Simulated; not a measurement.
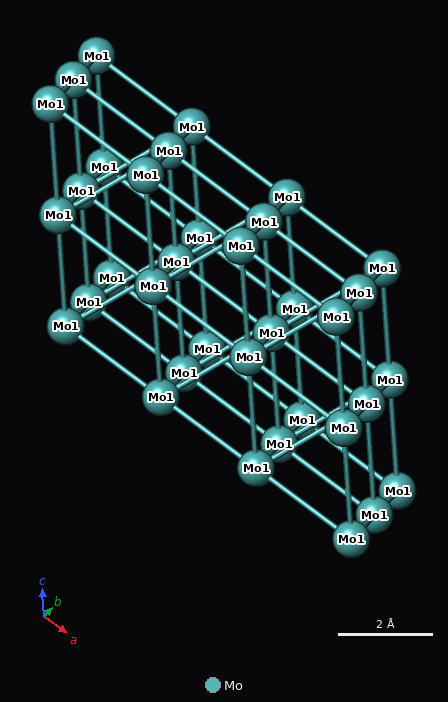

**Figure 1.** The structure (ball-and-stick view of the reduced cell, repeated 3 × 2 × 2, seen slightly off an axis; atoms are numbered from 1 in the order of the input). An atom can appear more than once, as a periodic image.

# Single-point calculation, with input and output: Mo

The run: single-point calculation of Mo (I4/mmm, 1 atom in the cell). Method and program: DFT r2SCAN, scalar-relativistic, plane waves, PAW, no spin polarisation.

The structure derives from an entry of the Crystallography Open Database. It belongs to a series of runs on one base structure; here: band edges of the strained film's bulk. Figures and captions count atoms from 1; the log counts them from 0 in places.

### The input
```yaml
crystal:
  lattice:
    - [3.1683686574, 0.0, 0.0]
    - [0.0, 3.1683686574, 0.0]
    - [1.5841843287, -1.5841843287, 1.5706341579]
  atoms:
    - { symbol: Mo, position: [0.0, 0.0, 0.0] }
basis:
  ecutwfc: 500
kpoints:
  mp_grid: { grid: [11, 11, 22] }
hamiltonian:
  xc: r2scan
scf:
  occupations: { method: gaussian, width: 0.1 }
output:
  forces: true
  stress: true
  eigenvalues: true
```

Command:
```bash
dft run input.yaml --threads 4 --pin off --max-ram 10240MiB --backend cpu --events-out ev --progress --plain --runs-dir out
```

### Log
```
Engine: dft, x86_64-unknown-linux-gnu
Pseudopotentials: kind: paw
Pseudopotential: Mo, paw, valence charge 14, recommended cutoff 500 eV (meta_gga), Mo.paw
Functional definition: r2SCAN
  parameter k0 = 0.174
  parameter k1 = 0.065
  parameter a1 = 4.9479
  exchange = r2scan_x(k0 = k0, k1 = k1, a1 = a1)
  correlation = r2scan_c
Crystal: 1 atoms, lattice volume = 15.767 Å³
Basis set: ecut = 500 eV, 381 PW (Γ), exchange–correlation on 96×96×80 points (64 copies of the dense FFT grid, shifted against one another)
Bands: 11, of which v1, the nominal top of the filled ones, is band 7 counted from 1 (6 counted from 0)
Symmetry: 16 space group operations
Space group: I4/mmm (ITA 139), of the structure as read, at distance tolerance 2.5e-5 Å
k-points: 252 of 2662
Non-local potential: Mo, projectors of the file, l = 0: 3, l = 1: 2, l = 2: 2, l = 3: 1
PAW form: soft (Blöchl's): semilocal exchange-correlation on the pseudo side does not see the compensation charge
PAW frozen core: Mo, regenerated for the run's functional (the file was generated under x = pbe(κ = 0.804, μ = 0.2195149727645171), c = pbe(β = 0.06672455060314922))
PAW one-centre angular grid: Mo, 590 points (default); XC on 160 Gauss nodes
Initial density: superposition of atomic densities (neutral atoms: chi_scale 0, normalization atom), corrected by the library's trained network
Initial wavefunctions: pseudopotential atomic-orbital guess
Functional: x = r2scan, c = r2scan; τ floored in thin density (d = 2e-4 eV/Å³)
SCF iter   1: F=—  HF=-4967.597159 eV  |F-HF|=—  |Δ(HF+E_count)|=         —  Δρ=9.86e-3  dr2=1.24e-2  dr2_τ=2.04e-2  ethr=1.77e-3  ⟨swp⟩=5.0  Hψ=16893  notcnv=0
preconditioner: auto → none  [metal: Δε(μ)=0.005 eV  Ē_g=8.722 eV  σ=0.100 eV  W_gap=0.03  n_scr=0 (ndim 8)  ℏωp=22.9 eV  f_vac=0.000  D(μ)=0.63/eV (n_scr^D=0)]
SCF iter   2: F=—  HF=-4967.596251 eV  |F-HF|=—  |Δ(HF+E_count)|=   9.08e-4  Δρ=3.25e-3  dr2=3.11e-4  dr2_τ=5.17e-4  ethr=8.85e-5  ⟨swp⟩=2.8  Hψ=6884  notcnv=0
SCF iter   3: F=—  HF=-4967.596518 eV  |F-HF|=—  |Δ(HF+E_count)|=   2.67e-4  Δρ=1.50e-3  dr2=6.58e-5  dr2_τ=1.67e-5  ethr=2.22e-6  ⟨swp⟩=1.1  Hψ=2858  notcnv=0
SCF iter   4: F=—  HF=-4967.596593 eV  |F-HF|=—  |Δ(HF+E_count)|=   7.52e-5  Δρ=6.02e-5  dr2=2.26e-7  dr2_τ=4.43e-8  ethr=4.70e-7  ⟨swp⟩=3.0  Hψ=4652  notcnv=0
iter 5 did not close the SCF: its close was put off for the readings that it lacked (scf_convergence_deferred on its scf_iter line)
SCF iter   5: F=-4967.596593 eV  HF=-4967.596593 eV  |F-HF|=1.36e-9  |Δ(HF+E_count)|=   5.19e-8  Δρ=7.93e-6  dr2=6.18e-9  dr2_τ=1.74e-9  ethr=1.61e-9  ⟨swp⟩=2.1  Hψ=4167  notcnv=0
SCF iter   6: F=-4967.596593 eV  HF=-4967.596593 eV  |F-HF|=4.82e-11  |Δ(HF+E_count)|=  8.40e-10  Δρ=1.33e-6  dr2=1.67e-10  dr2_τ=2.96e-11  ethr=4.41e-11  ⟨swp⟩=2.3  Hψ=8934  notcnv=0
SCF 1 converged in 6 iterations: F = -4967.596593 eV  dr2 = 1.67e-10
  greatest PAW one-centre occupation: 0.997 electrons in one spin orbital (limit 2), on the Mo atom at site 0 (counted from 0), in its partial waves of l = 0
```

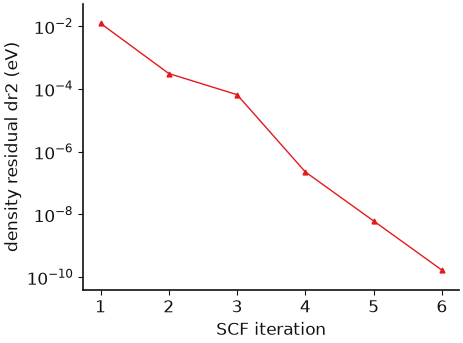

**Figure 2.** Convergence of the self-consistent field: density residual dr2 against the SCF iteration. The residual falls at every step.

```
SCF converged after 6 iterations
Free energy (F): -4967.596593 eV
Harris-Foulkes:  -4967.596593 eV  (|F-HF|=4.82e-11)
Internal energy: -4967.593254 eV  (E = F + TS)
E sigma→0 (E₀):  -4967.594923 eV
Entropy (-TS):   -0.003339 eV (-3.339 meV/atom)
Fermi energy:    20.754929 eV
--- Per-component energies (eV) ---
  E_band       = -70.499835
  E_kinetic    = 439.487882
  E_local      = -787.193943  (includes V_loc(G=0)·N_el)
  E_nonlocal   = 142.058823
  E_hartree    = 259.340852
  E_xc         = -178.448027
  E_vxc        = -256.173659  (∫ρ·V_xc dr)
  E_paw        = -3217.087488  (= ΣΔE_a)
  E_vpaw       = -144.330076  (= ΣTr[D̂ρ^β])
  E_aug_tail   = 0.000003  (compensation charges beyond the density's cutoff)
  E_vtau       = 16.969105  (kinetic-family band-sum trace: ∫τ·v_τ [+ j·A + Jᵃ·Aᵃ] dr)
  E_ewald      = -1625.530154
  E_core_change = -0.221204  (= ΣΔE_core)
  E_smearing   = -0.003339  (= −TS)
  E_closure    = 0.000000  (closes the sum)
  Σ components = -4967.596593   (vs F -4967.596593, Δ=0.00e0)
--- Forces (eV/Å), atoms counted from 1 ---
  atom   1  Mo    -0.00000000     0.00000000     0.00000000
  max |Σ_I F_I| component: 5.55e-32 eV/Å
--- Stress (GPa, compression-positive) ---
       -2.887112       0.000000       0.000000
        0.000000      -2.887112       0.000000
        0.000000       0.000000      -0.035835
  P = ⅓ Tr σ = -1.9367 GPa (-19.367 kbar)
--- Band table (eV; the first three rows and the last of 252) ---
  k-point 0: bands = ["-42.4163", "-14.8947", "-14.8947", "-14.8919", "13.2235", "19.3623", "19.4672", "19.4672", "22.6620", "22.7962", "36.0891"]
  k-point 1: bands = ["-42.4051", "-14.9367", "-14.9142", "-14.9142", "13.4166", "19.4467", "19.4480", "19.4480", "22.5387", "22.7567", "36.4121"]
  k-point 2: bands = ["-42.3728", "-15.0608", "-14.9714", "-14.9714", "13.9689", "19.4165", "19.4165", "19.6971", "21.8420", "23.0267", "36.9590"]
  k-point 251: bands = ["-42.1334", "-16.3434", "-15.3574", "-14.9214", "15.3978", "17.4729", "21.6065", "22.4467", "24.0928", "25.6576", "32.8163"]
```

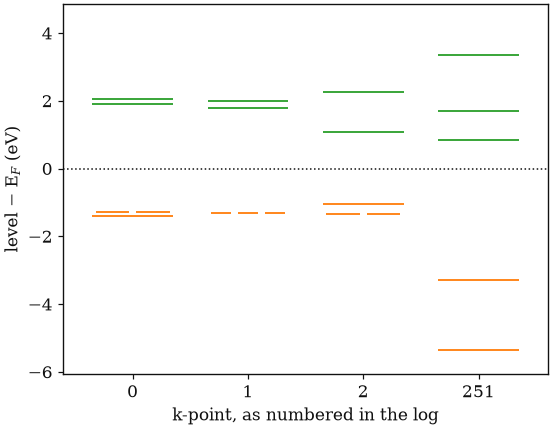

**Figure 3.** Kohn–Sham levels near the Fermi level (dotted) at the few k-points that the log prints; levels within 0.02 eV of each other stand side by side. The system is metallic on the full mesh.

### Results in brief

```json
{"quantity": "outcome", "value": "converged"}
{"quantity": "space group (tolerance 0.01 Å)", "value": "I4/mmm (139)"}
{"quantity": "electrons treated", "value": "14"}
{"quantity": "free energy", "value": "−4967.5966 eV"}
{"quantity": "Fermi energy", "value": "20.755 eV"}
{"quantity": "gap on the k-point mesh", "value": "none (metallic)"}
{"quantity": "pressure", "value": "−1.94 GPa"}
{"quantity": "largest force (length of the vector)", "value": "under 0.001 eV/Å"}
{"quantity": "hardware", "value": "4 threads of Intel Xeon @ 2.50GHz (Skylake/Cascade Lake), 32 GiB of memory available, shared host"}
{"quantity": "wall time", "value": "2.1 s (CPU time 6.8 s)"}
{"quantity": "peak memory", "value": "0.45 GiB"}
```
